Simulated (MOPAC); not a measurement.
# C8H18S2 (di-tert-butyl disulfide) at MNDO

What is the adiabatic ionisation energy of C8H18S2 (di-tert-butyl disulfide) at MNDO? 

The results are computed with MOPAC 23.2.5.

19 further runs of the same task are left out: 1 that didn't finish, 18 set aside as unsound or not needed.

**The experiment to reproduce.**

CRC Handbook of Chemistry and Physics quotes, for the gas at 298.15 K: heat of formation -48 kcal/mol.

How close the calculation comes is told below.

## Step 1: The system as given

The species is C8H18S2 (28 atoms), meant as a singlet with charge 0. As SMILES, `CC(C)(C)SSC(C)(C)C`. All atoms were displaced at random from a relaxed shape. The run starts from this shape.

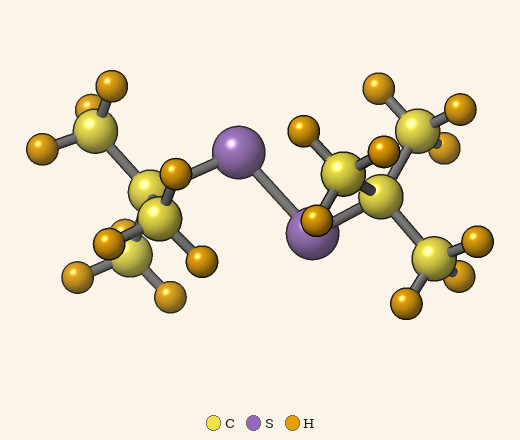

The structure, seen from a chosen angle (carbon yellow, sulfur purple, hydrogen amber).

## Step 2: A structure relaxation at MNDO

job.mop

```
mndo precise singlet ef disp charge=0 gnorm=0.02 cycles=300 mullik aux(precision=6) threads=1
di-tert-butyl disulfide, MNDO

C     -2.230322    -0.866488    -1.928194
C     -1.935786    -0.848420    -0.427229
C     -0.961005    -1.929387    -0.058412
C     -3.208192    -0.948768     0.375478
S     -1.221556     0.853700    -0.033674
S      0.526854     0.923809    -1.039555
C      1.831705     1.087162     0.282257
C      3.157990     1.050634    -0.455010
C      1.596491     2.434303     0.979038
C      1.732635    -0.077636     1.283006
H     -2.917647    -0.062375    -2.186130
H     -2.698059    -1.814708    -2.191770
H     -1.336735    -0.742176    -2.504523
H     -0.014610    -1.813111    -0.619889
H     -0.719553    -1.903582     1.018971
H     -1.356820    -2.910981    -0.331528
H     -2.986291    -0.897165     1.436296
H     -3.721772    -1.863203     0.171623
H     -3.891437    -0.125504     0.136924
H      3.261571     0.129406    -0.958078
H      3.191884     1.881102    -1.216602
H      3.978312     1.187985     0.231423
H      1.676401     3.247409     0.256777
H      0.633652     2.460725     1.457258
H      2.377563     2.590402     1.736082
H      0.763229    -0.068527     1.773435
H      2.483951     0.054215     2.049417
H      1.890974    -1.034836     0.781229
```

Started as:

```sh
$ mopac job.mop
```

job.out:

```text
MOPAC v23.2.5
MNDO CALCULATION RESULTS
[...]
 *  GNORM      - EXIT WHEN GRADIENT NORM DROPS BELOW 0.020
[...]
           Empirical Formula: C8 H18 S2  =    28 atoms
      MOLECULAR POINT GROUP   :   C1
[...]
 CYCLE:     1 TIME:   0.004 TIME LEFT:  2.00D  GRAD.:   190.771 HEAT: -5.639716
[...]
 CYCLE:   168 TIME:   0.004 TIME LEFT:  2.00D  GRAD.:     0.018 HEAT: -26.92210
[...]
     SCF FIELD WAS ACHIEVED
[...]
                              SUM =        -26.92210 KCAL/MOL = FINAL HEAT OF FORMATION
          TOTAL ENERGY            =      -1737.22115 EV
          ELECTRONIC ENERGY       =      -9575.16543 EV
          CORE-CORE REPULSION     =       7837.94428 EV
          COSMO AREA              =        216.93 SQUARE ANGSTROMS
          COSMO VOLUME            =        243.91 CUBIC ANGSTROMS
          GRADIENT NORM           =          0.01824          =       0.00345 PER ATOM
          IONIZATION POTENTIAL    =          9.267319 EV
          HOMO LUMO ENERGIES (EV) =         -9.267  0.073
          NO. OF FILLED LEVELS    =         31
          MOLECULAR WEIGHT        =        178.3502         POINT GROUP:  C2
[...]
                             CARTESIAN COORDINATES
   1    C       -2.219699620    -0.844396048    -2.011067120
   2    C       -1.970483782    -0.854392347    -0.481671238
   3    C       -1.183796697    -2.120869427    -0.066409654
   4    C       -3.322373603    -0.791061845     0.281916577
   5    S       -1.139475380     0.620930972     0.015083909
   6    S        0.584771320     0.767072534    -0.860022797
   7    C        1.851978035     1.136499375     0.311135216
   8    C        3.136217259     1.244567370    -0.557042261
   9    C        1.563642947     2.489481236     1.009387396
  10    C        2.010502746     0.006825119     1.357074156
  11    H       -2.737020445     0.082166789    -2.331934091
  12    H       -2.851499041    -1.702308810    -2.320544250
  13    H       -1.272545239    -0.912687531    -2.582718325
[...]
              NET ATOMIC CHARGES AND DIPOLE CONTRIBUTIONS
  ATOM NO.   TYPE          CHARGE      No. of ELECS.   s-Pop       p-Pop
    1          C           0.042386        3.9576     1.22309     2.73453
    2          C          -0.163056        4.1631     1.25001     2.91305
    3          C           0.040543        3.9595     1.22277     2.73668
    4          C           0.055283        3.9447     1.22202     2.72270
    5          S          -0.014232        6.0142     1.84956     4.16468
    6          S          -0.014253        6.0143     1.84955     4.16470
    7          C          -0.163052        4.1631     1.25001     2.91305
    8          C           0.055281        3.9447     1.22202     2.72270
    9          C           0.042385        3.9576     1.22309     2.73453
   10          C           0.040549        3.9595     1.22277     2.73668
   11          H           0.009210        0.9908     0.99079
   12          H           0.000165        0.9998     0.99984
[...]
 DIPOLE           X         Y         Z       TOTAL
 POINT-CHG.     0.054    -0.138     0.084     0.170
 HYBRID         0.397    -1.007     0.614     1.245
 SUM            0.452    -1.145     0.698     1.415
[...]
 * JOB ENDED NORMALLY *
[...]
```

Wall time 0.8 s (1 thread of AMD EPYC 9R45 (Zen 5), shared host).

Step by step:

| step | energy from the first frame kept (eV) | largest force (eV/Å) |
| --- | --- | --- |
| 0 | 0.0000 | 3.3470 |
| 7 | -0.8071 | 0.4310 |
| 14 | -0.8380 | 0.4624 |
| 21 | -0.8683 | 0.0964 |
| 28 | -0.8909 | 0.0932 |
| 35 | -0.9036 | 0.1138 |
| 42 | -0.9123 | 0.0439 |
| 49 | -0.9173 | 0.0486 |
| 56 | -0.9197 | 0.0176 |
| 63 | -0.9203 | 0.0174 |
| 70 | -0.9208 | 0.0067 |
| 77 | -0.9209 | 0.0076 |
| 84 | -0.9213 | 0.0134 |
| 91 | -0.9214 | 0.0204 |
| 98 | -0.9220 | 0.0155 |
| 105 | -0.9225 | 0.0088 |
| 112 | -0.9225 | 0.0042 |
| 119 | -0.9227 | 0.0051 |
| 126 | -0.9228 | 0.0052 |
| 133 | -0.9228 | 0.0036 |
| 140 | -0.9229 | 0.0024 |
| 147 | -0.9229 | 0.0018 |
| 154 | -0.9229 | 0.0011 |
| 161 | -0.9229 | 0.0011 |
| 167 | -0.9229 | 0.0004 |

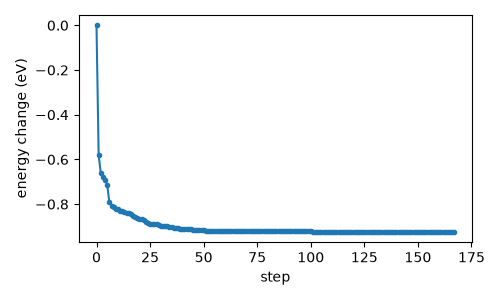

Energy along the run.

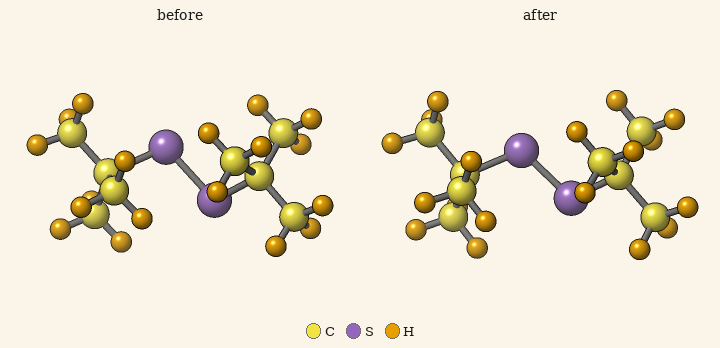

Before and after, at one scale.

After the run. Some bond lengths: C1–C2 1.550 Å, C2–C3 1.548 Å, C2–C4 1.554 Å, C2–S5 1.765 Å, S5–S6 1.939 Å, S6–C7 1.765 Å, C7–C8 1.554 Å, C7–C9 1.550 Å, C7–C10 1.548 Å, C1–H11 1.109 Å, C1–H12 1.109 Å, C1–H13 1.108 Å, C3–H14 1.108 Å, C3–H15 1.109 Å, C3–H16 1.110 Å, C4–H17 1.109 Å. Some angles: C1–C2–C3 110.6°, C1–C2–C4 110.2°, C1–C2–S5 110.4°, C3–C2–C4 110.1°, C3–C2–S5 111.7°, C4–C2–S5 103.7°, C2–S5–S6 110.8°, S5–S6–C7 110.8°, S6–C7–C8 103.7°, S6–C7–C9 110.4°.

## Step 3: The doublet cation: a structure relaxation at MNDO

run.mop

```
MNDO CHARGE=1 DOUBLET GNORM=0.05 DISP CYCLES=300 UHF AUX(PRECISION=6) T=10M THREADS=1
C8H18S2 optimise

C -2.219700 1 -0.844396 1 -2.011067 1
C -1.970484 1 -0.854392 1 -0.481671 1
C -1.183797 1 -2.120869 1 -0.066410 1
C -3.322374 1 -0.791062 1 0.281917 1
S -1.139475 1 0.620931 1 0.015084 1
S 0.584771 1 0.767073 1 -0.860023 1
C 1.851978 1 1.136499 1 0.311135 1
C 3.136217 1 1.244567 1 -0.557042 1
C 1.563643 1 2.489481 1 1.009387 1
C 2.010503 1 0.006825 1 1.357074 1
H -2.737020 1 0.082167 1 -2.331934 1
H -2.851499 1 -1.702309 1 -2.320544 1
H -1.272545 1 -0.912688 1 -2.582718 1
H -0.219722 1 -2.203289 1 -0.606976 1
H -0.960612 1 -2.123408 1 1.019606 1
H -1.760731 1 -3.042532 1 -0.287039 1
H -3.170483 1 -0.779478 1 1.380246 1
H -3.955462 1 -1.670421 1 0.044122 1
H -3.901115 1 0.115938 1 0.014214 1
H 3.354537 1 0.293046 1 -1.082856 1
H 3.044716 1 2.038543 1 -1.325469 1
H 4.019810 1 1.488254 1 0.067855 1
H 1.395801 1 3.299493 1 0.271279 1
H 0.664807 1 2.435581 1 1.655711 1
H 2.412473 1 2.797554 1 1.654018 1
H 1.114271 1 -0.086471 1 2.002449 1
H 2.875093 1 0.197002 1 2.025889 1
H 2.178437 1 -0.976010 1 0.872213 1
```

Started as:

```sh
$ mopac run.mop
```

run.out, shortened:

```text
MOPAC v23.2.5
MNDO CALCULATION RESULTS
[...]
 *  GNORM      - EXIT WHEN GRADIENT NORM DROPS BELOW 0.050
[...]
           Empirical Formula: C8 H18 S2  =    28 atoms
      MOLECULAR POINT GROUP   :   C2
[...]
 CYCLE:     1 TIME:   0.012 TIME LEFT: 10.00M  GRAD.:    54.948 HEAT:  174.2747
[...]
 CYCLE:   163 TIME:   0.008 TIME LEFT:  9.99M  GRAD.:     0.080 HEAT:  167.1230
[...]
     SCF FIELD WAS ACHIEVED
[...]
                              SUM =        167.12299 KCAL/MOL = FINAL HEAT OF FORMATION
          TOTAL ENERGY            =      -1728.80656 EV
          ELECTRONIC ENERGY       =      -9470.68633 EV
          CORE-CORE REPULSION     =       7741.87977 EV
          COSMO AREA              =        221.07 SQUARE ANGSTROMS
          COSMO VOLUME            =        241.49 CUBIC ANGSTROMS
          GRADIENT NORM           =          0.08037          =       0.01519 PER ATOM
          IONIZATION POTENTIAL    =         15.470065 EV
          ALPHA SOMO LUMO (EV)    =        -15.470 -6.282
          BETA  SOMO LUMO (EV)    =        -15.942 -7.680
          NO. OF ALPHA ELECTRONS  =         31
          NO. OF BETA  ELECTRONS  =         30
          MOLECULAR WEIGHT        =        178.3502         POINT GROUP:  C2
[...]
                             CARTESIAN COORDINATES
[...]
              NET ATOMIC CHARGES AND DIPOLE CONTRIBUTIONS
  ATOM NO.   TYPE          CHARGE      No. of ELECS.   s-Pop       p-Pop
    1          C           0.016428        3.9836     1.22591     2.75767
    2          C          -0.149533        4.1495     1.27328     2.87626
    3          C           0.017885        3.9821     1.22600     2.75612
    4          C           0.030017        3.9700     1.22586     2.74413
    5          S           0.281082        5.7189     1.86483     3.85409
    6          S           0.280853        5.7191     1.86485     3.85430
    7          C          -0.149371        4.1494     1.27330     2.87608
    8          C           0.029988        3.9700     1.22587     2.74415
    9          C           0.016432        3.9836     1.22592     2.75765
   10          C           0.017906        3.9821     1.22601     2.75609
   11          H           0.025295        0.9747     0.97470
   12          H           0.055129        0.9449     0.94487
[...]
                    (S**2)  =    0.753742
[...]
 * JOB ENDED NORMALLY *
[...]
```

It took 0.86 s on 1 thread of AMD EPYC 9R45 (Zen 5), shared host.

Step by step:

```
step  energy from the first frame kept (eV)  largest force (eV/Å)
   0                                 0.0000                1.3501
   7                                -0.1038                0.2654
  14                                -0.1209                0.3518
  21                                -0.1431                0.1606
  28                                -0.2129                0.2316
  35                                -0.2466                0.0937
  42                                -0.2691                0.1457
  49                                -0.3005                0.0853
  56                                -0.3044                0.0304
  63                                -0.3062                0.0676
  70                                -0.3078                0.0073
  77                                -0.3080                0.0170
  84                                -0.3084                0.0102
  91                                -0.3085                0.0103
  98                                -0.3085                0.0376
 105                                -0.3087                0.0092
 112                                -0.3093                0.0128
 119                                -0.3100                0.0110
 126                                -0.3101                0.0080
 133                                -0.3101                0.0030
 140                                -0.3101                0.0020
 147                                -0.3101                0.0016
 154                                -0.3101                0.0009
 161                                -0.3101                0.0010
 162                                -0.3101                0.0011
```

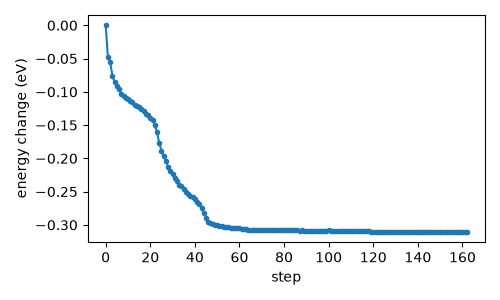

Energy along the run.

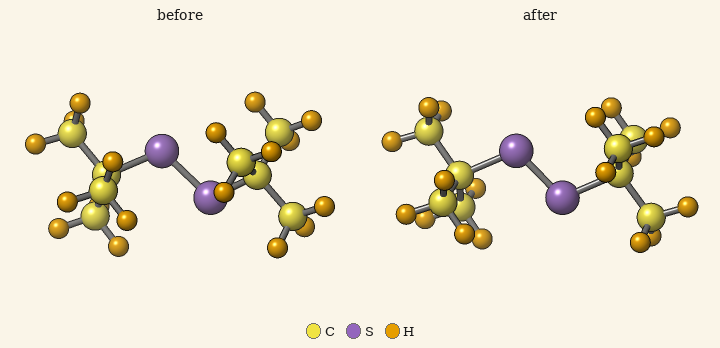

Before and after, at one scale.

After the run. Some bond lengths: C1–C2 1.549 Å, C2–C3 1.550 Å, C2–C4 1.556 Å, C2–S5 1.793 Å, S5–S6 1.893 Å, S6–C7 1.794 Å, C7–C8 1.556 Å, C7–C9 1.549 Å, C7–C10 1.550 Å, C1–H11 1.108 Å, C1–H12 1.109 Å, C1–H13 1.108 Å, C3–H14 1.108 Å, C3–H15 1.108 Å, C3–H16 1.109 Å, C4–H17 1.108 Å. Some angles: C1–C2–C3 111.8°, C1–C2–C4 111.1°, C1–C2–S5 110.2°, C3–C2–C4 111.2°, C3–C2–S5 109.3°, C4–C2–S5 102.8°, C2–S5–S6 112.0°, S5–S6–C7 112.0°, S6–C7–C8 102.8°, S6–C7–C9 110.2°.

## Step 4: Summary of results

At MNDO:

| quantity | value |
| --- | --- |
| run 1, MNDO: total energy at the end | -63.84170 Eh |
| run 1, MNDO: dipole moment | 1.42 D |
| run 1, MNDO: HOMO energy | -9.27 eV |
| run 1, MNDO: LUMO energy | 0.07 eV |
| run 1, MNDO: HOMO–LUMO gap | 9.34 eV |
| run 1, MNDO: heat of formation | -26.9 kcal/mol |
| doublet cation: total energy at the end | -63.53247 Eh |
| doublet cation: HOMO energy (over α and β) | -15.47 eV |
| doublet cation: LUMO energy (over α and β) | -7.68 eV |
| doublet cation: heat of formation | 167.1 kcal/mol |
| doublet cation: ⟨S²⟩ | 0.754 |
| adiabatic ionisation energy (to the doublet cation, no zero-point term) | 8.415 eV |

The adiabatic ionisation energy (to the doublet cation, no zero-point term) is 8.41 eV (194 kcal/mol). The optimisation (run 1, MNDO) took 167 steps and changed the energy by -0.923 eV. The measured heat of formation at 298 K is -48.0 kcal/mol (CRC Handbook of Chemistry and Physics); the method is off by +21.1 kcal/mol. The optimisation (doublet cation) took 162 steps and changed the energy by -0.310 eV.
